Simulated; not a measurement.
## SnH$_{4}$O: single-point calculation

The run: single-point calculation of SnH$_{4}$O. Method and program: RKS r2SCAN-D4/def2-TZVPP.

The geometry comes from this level: PBE0-D4/def2-TZVP.

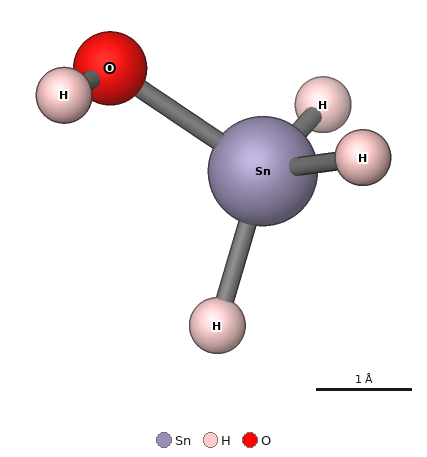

The structure as given in the input (ball-and-stick view, seen at a tilt). Sticks mark near contacts. Bond lengths as drawn: H–O 0.96 Å, H–Sn 1.70 to 1.71 Å and O–Sn 1.97 Å.

## Key numbers

- outcome: converged
- total energy: −7945.5444 eV
- mean-field energy: −7945.5274 eV
- dispersion energy: −0.0170 eV
- SCF solution under orbital rotations: stable
- hardware: 8 threads of Arm Neoverse V1, 23 GiB of memory available, shared host
- wall time: 0.9 s (CPU time 4.2 s)
- peak memory: 0.48 GiB

## The input
```yaml
crystal:
  periodic: [false, false, false]
  atoms:
    - {symbol: Sn, position_ang: [-0.207013, 0.642814, -1.274556]}
    - {symbol: H, position_ang: [-1.685854, 1.077798, -0.536054]}
    - {symbol: H, position_ang: [0.327385, 1.872587, -2.334608]}
    - {symbol: H, position_ang: [-0.267593, -0.883578, -2.016524]}
    - {symbol: O, position_ang: [1.147540, 0.401072, 0.134870]}
    - {symbol: H, position_ang: [1.305532, 1.195709, 0.648582]}
basis:
  gaussian: {orbitals: def2-TZVPP}
hamiltonian: {xc: r2scan, dispersion: d4}
```

Launched with:
```bash
dft run in.yaml --threads 8 --pin off --events-out ev --progress --plain --max-ram 19148MiB
```

## The program's output
```
Functional definition: r2SCAN
  name "r2SCAN"
  cite "Furness, Kaplan, Ning, Perdew & Sun, J. Phys. Chem. Lett. 11, 8208 (2020) doi:10.1021/acs.jpclett.0c02405"
  cite "Furness, Kaplan, Ning, Perdew & Sun, J. Phys. Chem. Lett. 11, 9248 (2020) doi:10.1021/acs.jpclett.0c03077"
  parent r2scan
  parameter k0 = 0.174
  parameter k1 = 0.065
  parameter a1 = 4.9479
  exchange = r2scan_x(k0 = k0, k1 = k1, a1 = a1)
  correlation = r2scan_c
775 factors; their error is unknown
mean field evaluation 1: about -7939.2035 eV, gradient 6.2e1 eV
mean field evaluation 2: about -7887.6823 eV, gradient 1.6e2 eV
mean field evaluation 4: about -7945.4668 eV, gradient 5.7e0 eV
mean field evaluation 8: about -7945.5273 eV, gradient 2.5e-1 eV
mean field evaluation 16: about -7945.5274 eV, gradient 2.8e-5 eV
mean field -7945.52741097 eV, -291.9927466811 hartree, gradient 2.8e-5 eV, S^2 0.000000; 0 other end points of the search recorded, 0 dependent functions left out
reference -7945.52742505 eV, -291.9927471988 hartree; 17, 17 occupied and 120, 120 virtual orbitals, 775 factors
Total energy: -7945.54438285 eV, -291.9933703864 hartree
```
